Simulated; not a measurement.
**Run report: MgCu2, single-point calculation**

The run: single-point calculation of MgCu2 (Fd-3m, 6 atoms in the cell). Method and program: DFT, PBE, plane waves, PAW, no spin polarisation.

The structure derives from an entry of the Crystallography Open Database. Figures and captions count atoms from 1; the log counts them from 0 in places.

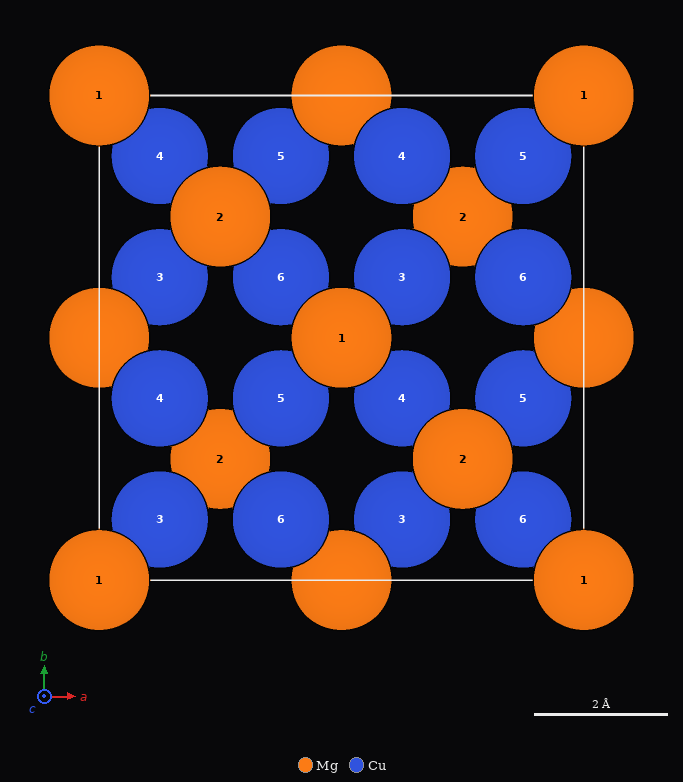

The structure as given in the input (spheres-only view of the cell 4 times as large as that of the calculation, set on its symmetry axes, along the c axis; atoms are numbered from 1 in the order of the input).

The input
```yaml
crystal:
  lattice:
    - [0.0, 3.6444892062, 3.6444892062]
    - [3.6444892062, 0.0, 3.6444892062]
    - [3.6444892062, 3.6444892062, 0.0]
  atoms:
    - { symbol: Mg, position: [0.0, 0.0, 0.0] }
    - { symbol: Mg, position: [0.25, 0.25, 0.25] }
    - { symbol: Cu, position: [0.625, 0.625, 0.625] }
    - { symbol: Cu, position: [0.125, 0.625, 0.625] }
    - { symbol: Cu, position: [0.625, 0.625, 0.125] }
    - { symbol: Cu, position: [0.625, 0.125, 0.625] }
basis:
  ecutwfc: 420
kpoints:
  mp_grid: { grid: [4, 4, 4] }
hamiltonian:
  xc: pbe
scf:
  occupations: { method: fermi_dirac, width: 0.15 }
output:
  forces: true
  stress: true
  eigenvalues: true
```

Run on 1 thread of Intel Xeon @ 2.50GHz (Skylake/Cascade Lake), 128 GiB of memory available, shared host.

Command:
```bash
dft run input.yaml --threads 1 --pin off --max-ram 2560MiB --backend cpu --events-out ev --progress --plain --runs-dir out
```

What the program printed
```
band count auto-derived: 59 (N_el = 96.0; filled up to band 48; 58 by the electrons, moments and atoms)
Engine: dft, x86_64-unknown-linux-gnu
Pseudopotentials: kind: paw
Pseudopotential: Mg, paw, valence charge 10, recommended cutoff 420 eV (normal), Mg.paw
Pseudopotential: Cu, paw, valence charge 19, recommended cutoff 420 eV (normal), Cu.paw
Functional definition: PBE
  parameter kappa = 0.804
  parameter beta = 0.06672455060314922
  exchange = pbe_x(kappa = kappa, mu = beta*pi^2/3)
  correlation = pbe_c(beta = beta)
Crystal: 6 atoms, lattice volume = 96.814 Å³
Basis set: ecut = 420 eV, 1917 PW (Γ), exchange–correlation on 72×72×72 points (8 copies of the dense FFT grid, shifted against one another)
Bands: 59, of which v1, the nominal top of the filled ones, is band 48 counted from 1 (47 counted from 0)
Symmetry: 48 space group operations
Space group: Fd-3m (ITA 227), of the structure as read, at distance tolerance 4.6e-5 Å
k-points: 8 of 64
Non-local potential: Mg, projectors of the file, l = 0: 3, l = 1: 2, l = 2: 1
Non-local potential: Cu, projectors of the file, l = 0: 3, l = 1: 2, l = 2: 3, l = 3: 1
PAW form: soft (Blöchl's): semilocal exchange-correlation on the pseudo side does not see the compensation charge
PAW one-centre angular grid: Mg, 110 points (default); XC on 64 Gauss nodes
PAW one-centre angular grid: Cu, 590 points (default); XC on 64 Gauss nodes
Initial density: superposition of atomic densities (neutral atoms: chi_scale 0, normalization atom), corrected by the library's trained network
Initial wavefunctions: pseudopotential atomic-orbital guess
Functional: x = pbe(κ = 0.804, μ = 0.2195149727645171), c = pbe(β = 0.06672455060314922)
SCF iter   1: F=—  HF=-30348.857680 eV  |F-HF|=—  |Δ(HF+E_count)|=         —  Δρ=2.41e-3  dr2=3.64e-3  ethr=1.77e-3  ⟨swp⟩=6.8  Hψ=1697  notcnv=0  defer=3
preconditioner: auto → Kerker (q_TF=auto, 2.724 Å⁻¹)  [metal: Δε(μ)=0.229 eV  Ē_g=8.087 eV  σ=0.150 eV  W_gap=0.32  n_scr=26 (ndim 8)  ℏωp=26.1 eV  f_vac=0.000  D(μ)=3.60/eV (n_scr^D=26)]
SCF iter   2: F=—  HF=-30348.857421 eV  |F-HF|=—  |Δ(HF+E_count)|=   2.59e-4  Δρ=5.78e-4  dr2=2.47e-4  ethr=3.79e-6  ⟨swp⟩=2.0  Hψ=777  notcnv=0  defer=3
SCF iter   3: F=—  HF=-30348.857407 eV  |F-HF|=—  |Δ(HF+E_count)|=   1.45e-5  Δρ=4.32e-4  dr2=1.58e-4  ethr=2.58e-7  ⟨swp⟩=2.1  Hψ=806  notcnv=0  defer=3
SCF iter   4: F=—  HF=-30348.857403 eV  |F-HF|=—  |Δ(HF+E_count)|=   4.12e-6  Δρ=8.96e-5  dr2=6.07e-6  ethr=1.64e-7  ⟨swp⟩=2.2  Hψ=618  notcnv=0  defer=3
SCF iter   5: F=—  HF=-30348.857389 eV  |F-HF|=—  |Δ(HF+E_count)|=   1.34e-5  Δρ=3.28e-5  dr2=8.36e-7  ethr=6.32e-9  ⟨swp⟩=2.0  Hψ=806  notcnv=0  defer=3
SCF iter   6: F=—  HF=-30348.857389 eV  |F-HF|=—  |Δ(HF+E_count)|=   3.39e-8  Δρ=9.18e-6  dr2=7.58e-8  ethr=1.04e-10  ⟨swp⟩=6.8  Hψ=2236  notcnv=0
SCF iter   7: F=-30348.857389 eV  HF=-30348.857389 eV  |F-HF|=3.06e-10  |Δ(HF+E_count)|=   1.24e-8  Δρ=3.57e-6  dr2=1.04e-8  ethr=7.90e-11  ⟨swp⟩=3.1  Hψ=1284  notcnv=0
SCF 1 converged in 7 iterations: F = -30348.857389 eV  dr2 = 1.04e-8
  greatest PAW one-centre occupation: 1.000 electrons in one spin orbital (limit 2), on the Cu atom at site 3 (counted from 0), in its partial waves of l = 0
```

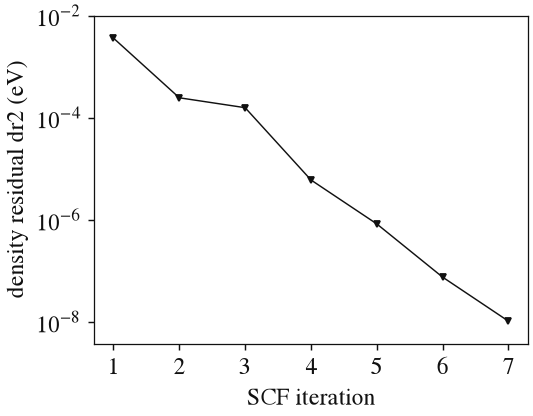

Convergence of the self-consistent field: density residual dr2 against the SCF iteration. The residual falls at every step.

```
SCF converged after 7 iterations
Free energy (F): -30348.857389 eV
Harris-Foulkes:  -30348.857389 eV  (|F-HF|=3.06e-10)
Internal energy: -30348.589931 eV  (E = F + TS)
E sigma→0 (E₀):  -30348.723660 eV
Entropy (-TS):   -0.267458 eV (-44.576 meV/atom)
Fermi energy:    10.501715 eV
--- Per-component energies (eV) ---
  E_band       = -2510.776304
  E_kinetic    = 1345.595927
  E_local      = -23179.663345  (includes V_loc(G=0)·N_el)
  E_nonlocal   = 1750.148816
  E_hartree    = 9986.409668
  E_xc         = -412.296997
  E_vxc        = -531.717035  (∫ρ·V_xc dr)
  E_paw        = -7238.456666  (= ΣΔE_a)
  E_vpaw       = -1867.954845  (= ΣTr[D̂ρ^β])
  E_aug_tail   = 0.001013  (compensation charges beyond the density's cutoff)
  E_ewald      = -12600.328348
  E_smearing   = -0.267458  (= −TS)
  E_closure    = -0.000000  (closes the sum)
  Σ components = -30348.857389   (vs F -30348.857389, Δ=0.00e0)
--- Forces (eV/Å), atoms counted from 1 ---
  atom   1  Mg    -0.00000000     0.00000000    -0.00000000
  atom   2  Mg     0.00000000     0.00000000     0.00000000
  atom   3  Cu     0.00000000    -0.00000000    -0.00000000
  atom   4  Cu     0.00000000    -0.00000000    -0.00000000
  atom   5  Cu     0.00000000     0.00000000     0.00000000
  atom   6  Cu     0.00000000    -0.00000000     0.00000000
  max |Σ_I F_I| component: 5.78e-19 eV/Å
--- Stress (GPa, compression-positive) ---
       -6.917207       0.000000      -0.000000
       -0.000000      -6.917207       0.000000
       -0.000000       0.000000      -6.917207
  P = ⅓ Tr σ = -6.9172 GPa (-69.172 kbar)
--- Band table (eV; the first three rows and the last of 8) ---
  k-point 0: bands = ["-101.9034", "-101.8953", "-101.8953", "-101.8953", "-65.2627", "-65.2605", "-59.3109", "-59.2888", "-59.2888", "-59.2888", "-59.2823", "-59.2823", "-59.2551", "-59.2551", "-59.2551", "-59.2308", "-59.2308", "-59.2308", "-32.0207", "-32.0207", "-32.0207", "-32.0106", "-32.0106", "-32.0106", "2.6262", "6.1829", "6.8024", "6.8024", "6.8024", "7.0947", "7.0947", "7.0947", "7.3153", "7.3153", "8.3870", "8.3870", "8.3870", "8.4629", "8.4629", "8.4882", "8.4882", "8.4882", "9.0904", "9.0904", "9.0904", "10.5496", "10.7968", "10.7968", "10.7968", "13.1492", "13.1492", "13.1492", "13.4163", "13.4163", "13.8797", "15.8323", "16.0566", "16.0566", "16.0566"]
  k-point 1: bands = ["-101.9025", "-101.8962", "-101.8953", "-101.8953", "-65.2625", "-65.2607", "-59.3044", "-59.2865", "-59.2865", "-59.2855", "-59.2797", "-59.2797", "-59.2588", "-59.2588", "-59.2551", "-59.2407", "-59.2320", "-59.2320", "-32.0212", "-32.0212", "-32.0204", "-32.0110", "-32.0102", "-32.0102", "3.1586", "6.2412", "6.7525", "6.9133", "6.9146", "6.9146", "7.2551", "7.2551", "7.4054", "7.4054", "8.1037", "8.1767", "8.1767", "8.3551", "8.3551", "8.3785", "8.4623", "8.4623", "8.5313", "8.7030", "8.7030", "9.0904", "10.5553", "10.9761", "10.9761", "12.3924", "12.3924", "13.5840", "14.1597", "14.1597", "15.1493", "17.0433", "18.1963", "18.1963", "18.7487"]
  k-point 2: bands = ["-101.9013", "-101.8973", "-101.8953", "-101.8953", "-65.2622", "-65.2611", "-59.2992", "-59.2855", "-59.2855", "-59.2732", "-59.2709", "-59.2709", "-59.2676", "-59.2676", "-59.2582", "-59.2551", "-59.2331", "-59.2331", "-32.0216", "-32.0216", "-32.0200", "-32.0115", "-32.0098", "-32.0098", "4.3534", "5.1268", "6.6778", "7.0423", "7.0423", "7.0609", "7.5132", "7.5132", "7.6022", "7.6844", "7.6844", "7.7041", "7.8333", "7.8333", "7.9755", "7.9755", "8.3701", "8.4525", "8.4525", "8.5005", "8.5005", "9.0904", "10.5012", "10.9867", "10.9867", "11.9197", "11.9197", "13.1659", "16.0663", "16.0663", "17.5582", "17.6049", "17.6502", "17.6502", "21.4411"]
  k-point 7: bands = ["-101.8993", "-101.8993", "-101.8953", "-101.8953", "-65.2616", "-65.2616", "-59.2850", "-59.2850", "-59.2813", "-59.2813", "-59.2700", "-59.2700", "-59.2680", "-59.2680", "-59.2585", "-59.2585", "-59.2370", "-59.2370", "-32.0225", "-32.0225", "-32.0157", "-32.0157", "-32.0089", "-32.0089", "5.5901", "5.5901", "6.2451", "6.2451", "7.3246", "7.3246", "7.3324", "7.3324", "7.4076", "7.4076", "7.7294", "7.7294", "7.7651", "7.7651", "8.0356", "8.0356", "8.2454", "8.2454", "8.3574", "8.3574", "8.6653", "8.6653", "8.9967", "8.9967", "12.4204", "12.4204", "13.5272", "13.5272", "17.8381", "17.8381", "18.3211", "18.3211", "18.4420", "18.4420", "19.0872"]
```

Summary

- outcome: converged
- space group (tolerance 0.01 Å): Fd-3m (227)
- electrons treated: 96
- free energy: −30348.8574 eV
- Fermi energy: 10.502 eV
- gap on the k-point mesh: none (metallic)
- pressure: −6.92 GPa
- largest force (length of the vector): under 0.001 eV/Å
- wall time: 3.7 s
- peak memory: 0.42 GiB

Notes

Settings chosen away from the usual ones: volume x 1.10. These settings are looser than, or depart from, a standard set-up, so the numbers are not reference values for this system. Results for this metal are sensitive to the k-point mesh.
